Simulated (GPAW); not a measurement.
# CsCaF3 (Pm-3m): changed settings of a GW run in GPAW

Aim: change inputs of a GW run on CsCaF3 (Pm-3m) and see what moves.

Calculated with GPAW 26.7.0; LDA and many-body steps on it, plane waves.

## (1) The structure

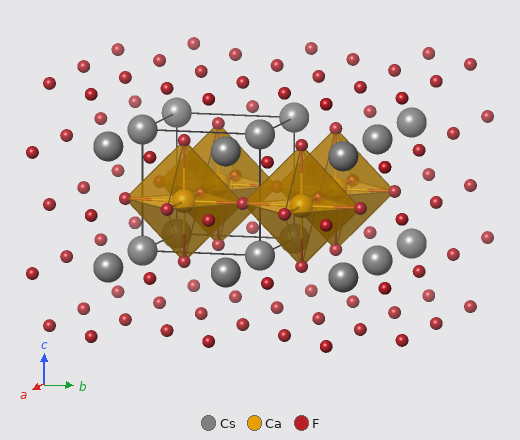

The starting structure, seen slightly off an axis (caesium grey, calcium orange, fluorine red). 2×2×1 cells are drawn. Some periodic images of atoms are drawn too.

As a file:

```cif
data_structure
_symmetry_space_group_name_H-M 'P 1'
_symmetry_Int_Tables_number 1
_cell_length_a 4.5205
_cell_length_b 4.5205
_cell_length_c 4.5205
_cell_angle_alpha 90.000
_cell_angle_beta 90.000
_cell_angle_gamma 90.000
_cell_volume 92.38
loop_
_atom_site_label
_atom_site_type_symbol
_atom_site_fract_x
_atom_site_fract_y
_atom_site_fract_z
_atom_site_occupancy
Cs1 Cs 0.00000 0.00000 0.00000 1
Ca2 Ca 0.50000 0.50000 0.50000 1
F3 F 0.00000 0.50000 0.50000 1
F4 F 0.50000 0.00000 0.50000 1
F5 F 0.50000 0.50000 0.00000 1
```

The cell and positions are those that the Materials Project relaxed with its own functionals (PBE, PBE+U or r2SCAN), kept fixed. Spin-orbit coupling is left out unless a step names it.

## (2) Base

This step: GPAW 26.7.0; G0W0 on LDA, plane waves, PAW.

G0W0 replaces the xc potential by the self-energy, built once from these orbitals. Only a window of levels is corrected, while the sums run over the empty bands that the input names.

File run.py:

```python
import json
import numpy as np
from gpaw.mpi import world
from gpaw.response.g0w0 import G0W0

gw = G0W0('full.gpw',
    filename='gw',
    kpts=[0, 3],
    bands=(18, 22),
    ecut=39,
    nbands=51,
    integrate_gamma='WS',
    ppa=True)
gw.calculate()
res = {mode: {k: v for k, v in r.items() if k != 'sigma_eskwn'}
       for mode, r in gw.all_results.items()}

if world.rank == 0:
    with open('result.json', 'w') as f:
        json.dump(res, f, default=lambda x: x.tolist())
```

The run is started by

```console
$ mpirun -n 4 gpaw python run.py
```

Numbers of over 12 decimals in the logs are rounded to 6 here.

The program printed:

```text
Using integrator: PointIntegrator
FrequencyGridDescriptor(from 0.000+0.000j to 0.000+27.211j eV, 2 points)
Nonperiodic BCs:  [False False False]
Using integrator: PointIntegrator
FrequencyGridDescriptor(from 0.000+0.000j to 0.000+27.211j eV, 2 points)
Nonperiodic BCs:  [False False False]
  ___  _ _ _
 |   || | | |
 | | || | | |
 |__ ||_____|
 |___|

BZ k-points: Symmetries present (total): 48

  [... matrices ...]
8 k-points: 2 x 2 x 2 Monkhorst-Pack grid + [1/4,1/4,1/4]
4 k-points in the irreducible part of the Brillouin zone
       k-points in crystal coordinates                weights
   0:     0.00000000    0.00000000    0.00000000          1/8
   1:     0.50000000    0.00000000    0.00000000          3/8
   2:     0.50000000    0.50000000    0.00000000          3/8
   3:     0.50000000    0.50000000    0.50000000          1/8

Distributing spins, k-points and bands (1 x 2 x 4) over 4 processes
Number of blocks: 1

Quasi particle states:
k-points (IBZ indices): [0, 3]
Band range: (18, 22)
  [... matrices ...]
Computational parameters:
Plane wave cut-off: 39 eV
Number of bands: 51
Coulomb cutoff: None
Broadening: 0.1 eV

fxc modes: GW
Kernel: RPA
Using Godby-Needs plasmon-pole approximation:
  Fitting energy: i*E0, E0 = 1.000 Hartree
Summing all q:

Calculating screened Coulomb potential
No Coulomb truncation
FrequencyGridDescriptor(from 0.000+0.000j to 0.000+27.211j eV, 2 points)
Removing empty qpoint cache files...

Calculating chi0 body with:
    Ground state adapter containing:
    Number of spins: 1
    Number of kpoints: 8
    Number of irreducible kpoints: 4
    Number of completely occupied states: 20
    Number of partially occupied states: 20
    Occupied states memory: 6.006775 M / cpu

    Linear response parametrization:
    q_c: [0.0, 0.0, 0.0]
    Number of frequency points: 2
    Planewave cutoff: 39.0
    Number of bands: 51
    Number of planewaves: 57
    Broadening (eta): 1e-06
    comm.size: 4
    kncomm.size: 4
    blockcomm.size: 1

    Memory estimate of potentially large arrays:
        chi0_wGG: 0.099152 M / cpu
Integrating chi0 body.

Symmetries of q_c:
    Direct symmetries (Uq -> q): 48
    Indirect symmetries (TUq -> q): 0
In total 48 allowed symmetries.

  [... matrices ...]
4 groups of equivalent kpoints. 50.0% reduction.

Integral kind: response function
Integrating chi0 head and wings.

Symmetries of q_c:
    Direct symmetries (Uq -> q): 48
    Indirect symmetries (TUq -> q): 0
In total 48 allowed symmetries.

  [... matrices ...]
4 groups of equivalent kpoints. 50.0% reduction.

Integral kind: response function wings

Calculating chi0 body with:
    Ground state adapter containing:
    Number of spins: 1
    Number of kpoints: 8
    Number of irreducible kpoints: 4
    Number of completely occupied states: 20
    Number of partially occupied states: 20
    Occupied states memory: 6.006775 M / cpu

    Linear response parametrization:
[... the further q-points ...]

Results:
f:      Occupation numbers
eps:     KS-eigenvalues [eV]
vxc:     KS vxc [eV]
exx:     Exact exchange [eV]
sigma:   Self-energies [eV]
dsigma:  Self-energy derivatives
Z:       Renormalization factors
qp:      QP-energies [eV]

k-point 0 (0): (0.000, 0.000, 0.000)                GW
band       f     eps     vxc     exx   sigma  dsigma       Z      qp
                                                                   GW
  18   1.000   0.709 -23.530 -30.780   4.680  -0.240   0.807  -1.365
  19   1.000   0.709 -23.530 -30.780   4.680  -0.240   0.807  -1.365
  20   0.000   7.542 -10.990  -5.923  -2.751  -0.129   0.886   9.594
  21   0.000   8.728  -9.856  -4.835  -2.543  -0.128   0.887  10.925

k-point 1 (3): (0.500, 0.500, 0.500)                GW
band       f     eps     vxc     exx   sigma  dsigma       Z      qp
                                                                   GW
  18   1.000   0.734 -23.474 -30.963   4.792  -0.247   0.802  -1.430
  19   1.000   0.734 -23.474 -30.963   4.792  -0.247   0.802  -1.430
  20   0.000   9.519 -10.697  -5.515  -2.536  -0.129   0.886  11.862
  21   0.000   9.519 -10.697  -5.515  -2.538  -0.129   0.886  11.860
```

Run time: 7.6 s. Hardware: 4 MPI ranks of Arm Neoverse V1, shared host; peak memory 1.1 GiB.

This step gave:

```yaml
g0w0_gap_on_the_points_computed: 10.96 eV
least_direct_g0w0_gap_on_the_computed_points: 10.96 eV
z_at_the_valence_top: 0.8068
z_at_the_conduction_bottom: 0.8859
starting_gap_on_the_mesh: 6.808 eV
k_of_the_valence_top: 0, 0, 0
k_of_the_conduction_bottom: 0, 0, 0
```

The gap on the mesh goes from 6.81 eV to 10.96 eV, a correction of +4.15 eV.

## (3) Fit frequency of the plasmon pole

run.py, as its differences from that of step 2:

```diff
@@ -9,6 +9,7 @@
     bands=(18, 22),
-    ecut=39,
-    nbands=51,
+    ecut=52,
+    nbands=78,
     integrate_gamma='WS',
-    ppa=True)
+    ppa=True,
+    E0=50.0)
 gw.calculate()
```

The run is started by

```console
$ mpirun -n 4 gpaw python run.py
```

The program printed:

```text
Using integrator: PointIntegrator
FrequencyGridDescriptor(from 0.000+0.000j to 0.000+50.000j eV, 2 points)
Nonperiodic BCs:  [False False False]
Using integrator: PointIntegrator
FrequencyGridDescriptor(from 0.000+0.000j to 0.000+50.000j eV, 2 points)
Nonperiodic BCs:  [False False False]
  ___  _ _ _
 |   || | | |
 | | || | | |
 |__ ||_____|
 |___|

BZ k-points: Symmetries present (total): 48

  [... matrices ...]
8 k-points: 2 x 2 x 2 Monkhorst-Pack grid + [1/4,1/4,1/4]
4 k-points in the irreducible part of the Brillouin zone
       k-points in crystal coordinates                weights
   0:     0.00000000    0.00000000    0.00000000          1/8
   1:     0.50000000    0.00000000    0.00000000          3/8
   2:     0.50000000    0.50000000    0.00000000          3/8
   3:     0.50000000    0.50000000    0.50000000          1/8

Distributing spins, k-points and bands (1 x 2 x 4) over 4 processes
Number of blocks: 1

Quasi particle states:
k-points (IBZ indices): [0, 3]
Band range: (18, 22)
  [... matrices ...]
Computational parameters:
Plane wave cut-off: 52 eV
Number of bands: 78
Coulomb cutoff: None
Broadening: 0.1 eV

fxc modes: GW
Kernel: RPA
Using Godby-Needs plasmon-pole approximation:
  Fitting energy: i*E0, E0 = 1.837 Hartree
Summing all q:

Calculating screened Coulomb potential
No Coulomb truncation
FrequencyGridDescriptor(from 0.000+0.000j to 0.000+50.000j eV, 2 points)
Removing empty qpoint cache files...

Calculating chi0 body with:
    Ground state adapter containing:
    Number of spins: 1
    Number of kpoints: 8
    Number of irreducible kpoints: 4
    Number of completely occupied states: 20
    Number of partially occupied states: 20
    Occupied states memory: 6.006775 M / cpu

    Linear response parametrization:
    q_c: [0.0, 0.0, 0.0]
    Number of frequency points: 2
    Planewave cutoff: 52.0
    Number of bands: 78
    Number of planewaves: 81
    Broadening (eta): 1e-06
    comm.size: 4
    kncomm.size: 4
    blockcomm.size: 1

    Memory estimate of potentially large arrays:
        chi0_wGG: 0.200226 M / cpu
Integrating chi0 body.

Symmetries of q_c:
    Direct symmetries (Uq -> q): 48
    Indirect symmetries (TUq -> q): 0
In total 48 allowed symmetries.

  [... matrices ...]
4 groups of equivalent kpoints. 50.0% reduction.

Integral kind: response function
Integrating chi0 head and wings.

Symmetries of q_c:
    Direct symmetries (Uq -> q): 48
    Indirect symmetries (TUq -> q): 0
In total 48 allowed symmetries.

  [... matrices ...]
4 groups of equivalent kpoints. 50.0% reduction.

Integral kind: response function wings

Calculating chi0 body with:
    Ground state adapter containing:
    Number of spins: 1
    Number of kpoints: 8
    Number of irreducible kpoints: 4
    Number of completely occupied states: 20
    Number of partially occupied states: 20
    Occupied states memory: 6.006775 M / cpu

    Linear response parametrization:
[... the further q-points ...]

Results:
f:      Occupation numbers
eps:     KS-eigenvalues [eV]
vxc:     KS vxc [eV]
exx:     Exact exchange [eV]
sigma:   Self-energies [eV]
dsigma:  Self-energy derivatives
Z:       Renormalization factors
qp:      QP-energies [eV]

k-point 0 (0): (0.000, 0.000, 0.000)                GW
band       f     eps     vxc     exx   sigma  dsigma       Z      qp
                                                                   GW
  18   1.000   0.709 -23.530 -30.780   4.945  -0.223   0.817  -1.176
  19   1.000   0.709 -23.530 -30.780   4.945  -0.223   0.817  -1.176
  20   0.000   7.542 -10.990  -5.923  -3.056  -0.124   0.890   9.332
[...]
k-point 1 (3): (0.500, 0.500, 0.500)                GW
band       f     eps     vxc     exx   sigma  dsigma       Z      qp
                                                                   GW
[...]
20   0.000   9.519 -10.697  -5.515  -2.934  -0.125   0.889  11.515
  21   0.000   9.519 -10.697  -5.515  -2.935  -0.125   0.889  11.515
```

Elapsed: 12 s, on 4 MPI ranks; peak memory 1.2 GiB; 46 s of CPU time.

This step gave:

```
G0W0 gap on the points computed              : 10.51 eV
least direct G0W0 gap on the computed points : 10.51 eV
Z at the valence top                         : 0.8174
Z at the conduction bottom                   : 0.8899
starting gap on the mesh                     : 6.808 eV
k of the valence top                         : 0, 0, 0
k of the conduction bottom                   : 0, 0, 0
```

Against G0W0 in GPAW (2×2×2 mesh, 51 bands, screening to 39 eV, Godby-Needs plasmon pole), the gap moves by −0.451 eV.

## (4) Unknown treatment of q = 0

run.py, as its differences from that of step 3:

```diff
@@ -11,5 +11,4 @@
     nbands=78,
-    integrate_gamma='WS',
-    ppa=True,
-    E0=50.0)
+    integrate_gamma='analytic',
+    ppa=True)
 gw.calculate()
```

The run is started by

```console
$ mpirun -n 4 gpaw python run.py
```

The program printed:

```text

--- the script ended with ---
KeyError: 'analytic'
```

The job ended after 12 s (4 MPI ranks; peak memory 0.48 GiB).

The run stopped with an error after 12 s.

The fault put into this input: unknown treatment of q = 0.

## (5) The runs together

Times are wall times on 4 MPI ranks of Arm Neoverse V1, shared host, good to a factor of about two.

```tsv
run	mesh	bands	screening cutoff (eV)	DFT gap (eV)	gap on the mesh (eV)	direct (eV)	time
base	2×2×2	51	39	6.808	10.959	10.959	7.6 s
fit frequency of the plasmon pole	2×2×2	78	52	6.808	10.508	10.508	12 s
```

## (6) Results

* base: 10.959 eV
* fit frequency of the plasmon pole: 10.508 eV
* known limits: not at the basis limit; no spin-orbit coupling; coarse k mesh

**Reading.** Fit frequency of the plasmon pole: −0.451 eV against base (keys changed: ecut_chi, nbands and E0; the shift is their joint effect). Bands and cutoff are finite, so the gap is not at the basis limit. The miss can reach some tenths of an eV and take either sign; the mesh is an error of its own. These stock PAW sets were not made for GW. In the G0W0 runs levels were corrected at 2 k points alone, so a gap called «on the mesh» is the least over those, and an edge elsewhere would be missed. The 2×2×2 mesh is coarse for this cell, which bears on the long-range parts of exchange and screening. This is the ideal cubic cell; many perovskites, halides above all, are cubic only on average, and local tilts or off-centring can widen the gap. The many-body steps are scalar-relativistic: spin-orbit coupling is not in them.

[Paths, hosts, dates, memory and timing lines, banners, echoed tables and standing remarks are left out of the program output.]

[Logs are printed without paths, hosts, clocks, repeated set-up lines and the standing remarks that a program may print on its own settings, such as how far it seeks lower states.]

[Runs of the session that timed out or met a known fault of the program may be left out.]

[Hosts, paths, dates, database ids (printed as entryN), source tags and the programs' standing remarks are cut or masked in the printed files.]
